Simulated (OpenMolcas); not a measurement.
Multiconfigurational calculation, with input and output: Mn⁴⁺

- system: Mn⁴⁺, among 6 point charges of −1.5 e at 1.83 Å, trigonal antiprism (D3d), axial distortion 0.91, whose field is part of the energies.
- method: state-averaged SS-CASPT2, IPEA shift 0.25, imaginary shift 0.1 hartree, closed shells 3s 3p correlated, active space 3 electrons in the shell 3d, basis ANO-RCC-VTZP, DKH2 scalar Hamiltonian, spin-orbit coupling by RASSI with atomic mean-field integrals (OpenMolcas)

**Input**
```
&GATEWAY
Coord
1

Mn 0.0 0.0 0.0
Basis=ANO-RCC-VTZP
Group=XYZ
NoMove
AngMom=0.0 0.0 0.0
AMFI
XField
3 Angstrom 0
0.000000 1.397941 1.180958 -1.500000
1.210652 -0.698970 1.180958 -1.500000
1.210652 0.698970 -1.180958 -1.500000
&SEWARD
&RASSCF
FileOrb=start.orb
Symmetry=1
Spin=4
nActEl=3 0 0
Inactive=3 6
Ras2=5 0
CIRoot=10 10 1
SDav=10
CIMx=300
Iter=120 100
PrWF=0.3
OrbListing=Nothing
MaxOrb=0
>>> COPY $Project.JobIph JOB001
&RASSCF
FileOrb=start.orb
Symmetry=1
Spin=2
nActEl=3 0 0
Inactive=3 6
Ras2=5 0
CIRoot=40 40 1
SDav=40
CIMx=300
Iter=120 100
PrWF=0.3
OrbListing=Nothing
MaxOrb=0
>>> COPY $Project.JobIph JOB002
&RASSI
NrOfJobIphs=2 10 40
1 2 3 4 5 6 7 8 9 10
1 2 3 4 5 6 7 8 9 10 11 12 13 14 15 16 17 18 19 20 21 22 23 24 25 26 27
28 29 30 31 32 33 34 35 36 37 38 39 40
IphNames
JOB001
JOB002
EJob
SpinOrbit
DIPRint=1.0
SOCoupling=1000.0
Subsets=2
Property=9
'ANGMOM' 1 'ANGMOM' 2 'ANGMOM' 3 'MLTPL  1' 1 'MLTPL  1' 2 'MLTPL  1' 3
'AMFI' 1 'AMFI' 2 'AMFI' 3
SOProperty=3
'ANGMOM' 1 'ANGMOM' 2 'ANGMOM' 3
>>> COPY JOB001 $Project.JobIph
&CASPT2
Multistate=10 1 2 3 4 5 6 7 8 9 10
NoMult
Frozen=2 3
IPEA=0.25
Imaginary=0.1
MaxIter=60
WThr=0.0 0.3 0.05
PrWF=0.5
NoMix
>>> COPY JOB002 $Project.JobIph
&CASPT2
Multistate=40 1 2 3 4 5 6 7 8 9 10 11 12 13 14 15 16 17 18 19 20 21 22
23 24 25 26 27 28 29 30 31 32 33 34 35 36 37 38 39 40
NoMult
Frozen=2 3
IPEA=0.25
Imaginary=0.1
MaxIter=60
WThr=0.0 0.3 0.05
PrWF=0.5
NoMix
```

The file start.orb holds starting orbitals from an earlier step. A driver script formed the levels outside the program, from RASSI's spin-orbit matrix and the CASPT2 energies (for multi-state variants, the effective Hamiltonian), averaged over the components of each term or state. The log and the time are those of the CASPT2 step.

Hardware: 1 thread of Arm Neoverse V2, 24 GiB of memory available, shared host.

Run as:
```bash
OMP_NUM_THREADS=1 MOLCAS_MEM=1689 MOLCAS_PROJECT=a pymolcas a.inp > a.log  # once for each step of the input, in one work folder
```

**The program's output (extracts)**
```
--- CASPT2 ---
Orbital specifications:
      -----------------------

      Symmetry species                           1   2
                                                ag  au
      Frozen orbitals                            2   3
      Inactive orbitals                          1   3
      Active orbitals                            5   0
      Secondary orbitals                        22  23
      Deleted orbitals                           0   0
      Number of basis functions                 30  29
Type of calculation                        SS-CASPT2
      Fock operator                              state-specific
      IPEA shift                                 0.25
      Real shift                                 0.00
      Imaginary shift                            0.10
      The input orbitals will be transformed to quasi-canonical
Reference energy:       -1163.9890938807
      E2 (Non-variational):      -0.3248662007
      Shift correction:          -0.0000554293
      E2 (Variational):          -0.3249216299
      Total energy:           -1164.3140155106
      Residual norm:              0.0000004112
      Reference weight:           0.96253
      Contributions to the CASPT2 correlation energy
      Active & Virtual Only:         -0.0193468524
      One Inactive Excited:          -0.1490300869
      Two Inactive Excited:          -0.1564892613
Reference energy:       -1163.9771484769
      E2 (Non-variational):      -0.3276502559
      Shift correction:          -0.0000577893
      E2 (Variational):          -0.3277080452
      Total energy:           -1164.3048565220
      Residual norm:              0.0000007712
      Reference weight:           0.96172
      Contributions to the CASPT2 correlation energy
      Active & Virtual Only:         -0.0197128249
      One Inactive Excited:          -0.1504778802
      Two Inactive Excited:          -0.1574595508
::    CASPT2 Root  1     Total energy:  -1164.31401551
::    CASPT2 Root  2     Total energy:  -1164.30485652
::    CASPT2 Root  3     Total energy:  -1164.30492788
::    CASPT2 Root  4     Total energy:  -1164.29947804
::    CASPT2 Root  5     Total energy:  -1164.29092739
::    CASPT2 Root  6     Total energy:  -1164.28869737
::    CASPT2 Root  7     Total energy:  -1164.28859947
::    CASPT2 Root  8     Total energy:  -1164.22867929
::    CASPT2 Root  9     Total energy:  -1164.22881815
::    CASPT2 Root 10     Total energy:  -1164.20886696
--- CASPT2 ---
Orbital specifications:
      -----------------------

      Symmetry species                           1   2
                                                ag  au
      Frozen orbitals                            2   3
      Inactive orbitals                          1   3
      Active orbitals                            5   0
      Secondary orbitals                        22  23
      Deleted orbitals                           0   0
      Number of basis functions                 30  29
Type of calculation                        SS-CASPT2
      Fock operator                              state-specific
      IPEA shift                                 0.25
      Real shift                                 0.00
      Imaginary shift                            0.10
      The input orbitals will be transformed to quasi-canonical
Reference energy:       -1163.8896985290
      E2 (Non-variational):      -0.3377968213
      Shift correction:          -0.0000638697
      E2 (Variational):          -0.3378606910
      Total energy:           -1164.2275592200
      Residual norm:              0.0000003608
      Reference weight:           0.95985
      Contributions to the CASPT2 correlation energy
      Active & Virtual Only:         -0.0253907961
      One Inactive Excited:          -0.1541476104
      Two Inactive Excited:          -0.1582584149
Reference energy:       -1163.8896985278
      E2 (Non-variational):      -0.3379399131
      Shift correction:          -0.0000639673
      E2 (Variational):          -0.3380038803
      Total energy:           -1164.2277024081
      Residual norm:              0.0000003607
      Reference weight:           0.95981
      Contributions to the CASPT2 correlation energy
      Active & Virtual Only:         -0.0253468651
      One Inactive Excited:          -0.1541438929
      Two Inactive Excited:          -0.1584491551
::    CASPT2 Root  1     Total energy:  -1164.22755922
::    CASPT2 Root  2     Total energy:  -1164.22770241
::    CASPT2 Root  3     Total energy:  -1164.22474292
::    CASPT2 Root  4     Total energy:  -1164.22348047
::    CASPT2 Root  5     Total energy:  -1164.22341772
::    CASPT2 Root  6     Total energy:  -1164.22386563
::    CASPT2 Root  7     Total energy:  -1164.21861664
::    CASPT2 Root  8     Total energy:  -1164.21721863
::    CASPT2 Root  9     Total energy:  -1164.21728552
::    CASPT2 Root 10     Total energy:  -1164.20257253
::    CASPT2 Root 11     Total energy:  -1164.19696449
::    CASPT2 Root 12     Total energy:  -1164.19697042
::    CASPT2 Root 13     Total energy:  -1164.19855836
::    CASPT2 Root 14     Total energy:  -1164.19847679
::    CASPT2 Root 15     Total energy:  -1164.19398310
::    CASPT2 Root 16     Total energy:  -1164.18769220
::    CASPT2 Root 17     Total energy:  -1164.18760239
::    CASPT2 Root 18     Total energy:  -1164.18614940
::    CASPT2 Root 19     Total energy:  -1164.18658260
::    CASPT2 Root 20     Total energy:  -1164.18657054
::    CASPT2 Root 21     Total energy:  -1164.18141179
::    CASPT2 Root 22     Total energy:  -1164.18137439
::    CASPT2 Root 23     Total energy:  -1164.18404824
::    CASPT2 Root 24     Total energy:  -1164.17320952
::    CASPT2 Root 25     Total energy:  -1164.18053447
::    CASPT2 Root 26     Total energy:  -1164.18061912
::    CASPT2 Root 27     Total energy:  -1164.16965809
::    CASPT2 Root 28     Total energy:  -1164.16957374
::    CASPT2 Root 29     Total energy:  -1164.11946781
::    CASPT2 Root 30     Total energy:  -1164.11929648
```

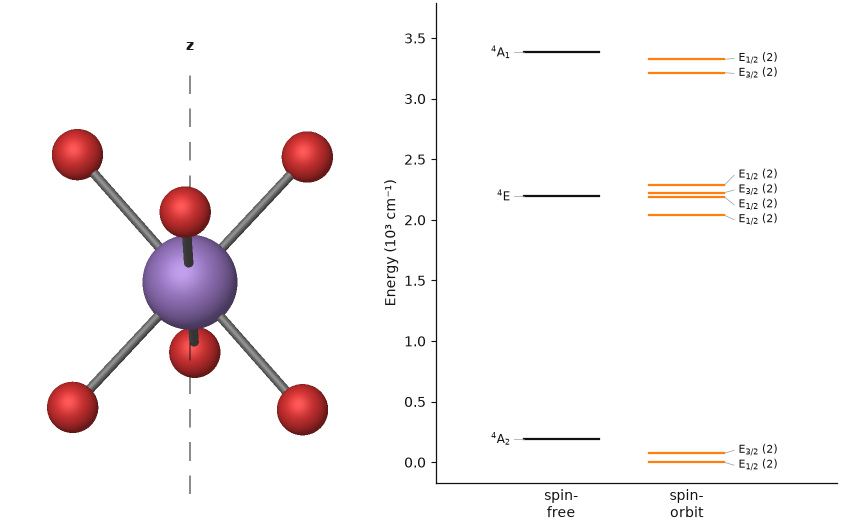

Mn⁴⁺ (3d³) among 6 point charges of −1.5 e at 1.83 Å, arranged as: trigonal antiprism (D3d), axial distortion 0.91, with its levels. Labels give the representation in O, Td, D4 or D3 as the site allows (double group for half-integer spin) where it could be assigned and, in brackets, the degeneracy; spin-free states, where drawn, share the zero of the spin-orbit levels. The ground level is E₁/₂, a Kramers doublet, 100 % from states of spin multiplicity 4. Its principal g values are 1.80, 2.71 and 2.71. The next level lies at 73 cm⁻¹ (E₃/₂). The lowest spin-free state is ⁴A₂, from the free-ion F term; of the same spin there follow at 2,000 cm⁻¹ (⁴E) and 3,190 cm⁻¹ (⁴A₁) above it.

**Summary**

- outcome: converged
- energy of the lowest spin-free term: −1164.31402 hartree
- energy of the lowest spin-orbit level: −1164.31489 hartree
- CASPT2 correlation energy: −0.3249 hartree
- largest spread among components of a term: 31.4 cm⁻¹
- lowest reference weight: 0.954
- wall time: 4.9 s

**Remarks**

Caveats: point charges lack covalency, field too small at true ligand charges.
